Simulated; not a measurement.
# How long are the bonds of In₀.₅₃₁Ga₀.₄₆₉As?

A zinc-blende alloy, In₀.₅₃₁Ga₀.₄₆₉As, in a cell of 64 atoms, relaxed to a mean lattice constant of 5.979 Å. A PBE calculation by the program (a plane-wave cutoff of 420 eV and 2 × 2 × 2 k-points). The mixed sites were filled at random, and cell and atoms were relaxed.

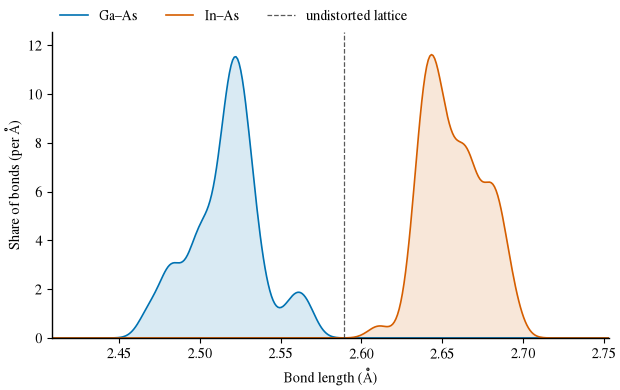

Ga–As bonds average 2.517 Å and In–As bonds 2.657 Å. On the undistorted lattice of this size all of them would measure 2.589 Å (dashed). X-ray diffraction sees that mean lattice; the bonds keep much of their own lengths by bending the angles. The curves are smoothed by 0.007 Å.

Measured cost: 7.7 s on 1 × NVIDIA GB200 with 32 threads of Arm Neoverse V2, shared host (cell relaxation, PBE, In17Ga15As32, 64 atoms, k-mesh 2×2×2, cutoff 420 eV).
